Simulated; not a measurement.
# Formation energy of V_O in SnO₂

An O vacancy (V_O) in SnO₂ (Pnnm), in a supercell of 72 atoms. The energies are PBEsol results of an electronic-structure code. Zero on the horizontal axis is the valence edge.

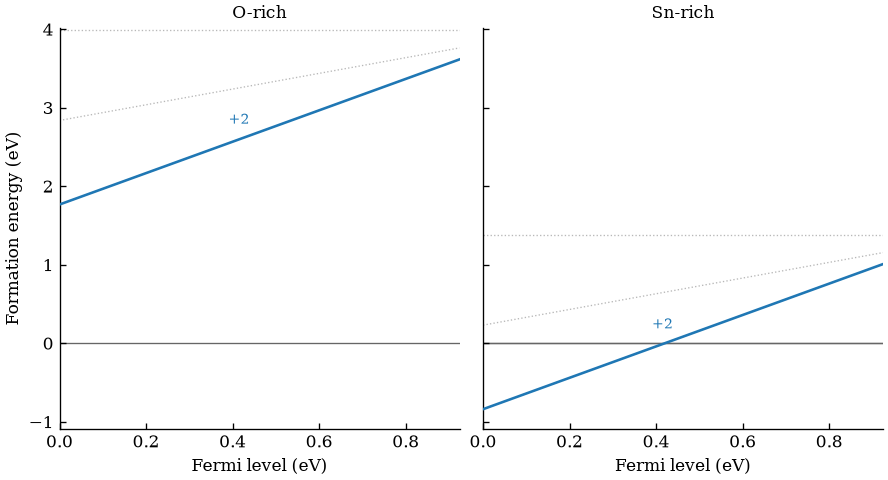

Of the charge states that were run, from +2 to −1, +2 is the lowest for every Fermi level in the gap, so no transition level lies there. Going from O-rich to Sn-rich conditions lowers all formation energies by 2.61 eV and leaves the transition levels where they are. Dotted lines continue the other charge states. Under Sn-rich conditions the energy falls below zero for some positions of the Fermi level, where the crystal would take up the defect by itself. Compounds other than the host aren't considered in these limits. Charge states from +2 to −1 were run. In charge state −1 carriers would sit in a band of the host, so it is left out. The corrections for finite cell size reach 0.39 eV. The gap of 0.92 eV is that of PBEsol, which is as a rule too small; with a hybrid functional levels can move by several tenths of an eV too.

Unless a measurement is named, the values are calculated.

Wall times in the study that this comes from, which may hold more runs than are used here, all on 4 threads of Arm Neoverse V2, shared host:

| run | level | formula | atoms | charge | k-mesh | cutoff | runs | wall time |
| --- | --- | --- | --- | --- | --- | --- | --- | --- |
| relaxation of atoms | PBEsol, spin-polarised | Sn24O47 | 71 | -1 | 1×1×1 | 420 eV | 1 | 3.5 min |
| relaxation of atoms | PBEsol | Sn24O47 | 71 | 0 | 1×1×1 | 420 eV | 1 | 95 s |
| relaxation of atoms | PBEsol, spin-polarised | Sn24O47 | 71 | +1 | 1×1×1 | 420 eV | 1 | 2.3 min |
| relaxation of atoms | PBEsol | Sn24O47 | 71 | +2 | 1×1×1 | 420 eV | 1 | 85 s |
| relaxation of atoms and bands | PBEsol | SnO2 | 6 | 0 | 2×2×3 | 420 eV | 1 | 4.6 s |
| SCF and fields at the nuclei, from a saved state | PBEsol, spin-polarised | Sn24O47 | 71 | -1 | 2×2×2 | 420 eV | 1 | 5.1 min |
| SCF, from a saved state | PBEsol | Sn24O47 | 71 | 0 | 2×2×2 | 420 eV | 4 | 94 s to 1.8 min each |
| SCF and fields at the nuclei, from a saved state | PBEsol, spin-polarised | Sn24O47 | 71 | +1 | 2×2×2 | 420 eV | 1 | 4.1 min |
| SCF, from a saved state | PBEsol | Sn24O47 | 71 | +2 | 2×2×2 | 420 eV | 1 | 1.9 min |
| SCF and bands | PBEsol | SnO2 | 6 | 0 | 4×4×6 | 420 eV | 1 | 2.3 s |
| place-levels (post-processing) | PBEsol | Sn24O47 | 71 | 0 | – | – | 1 | 0.38 s |

Each time is that of one step. Some steps read the files of earlier runs, which need not all be listed here.
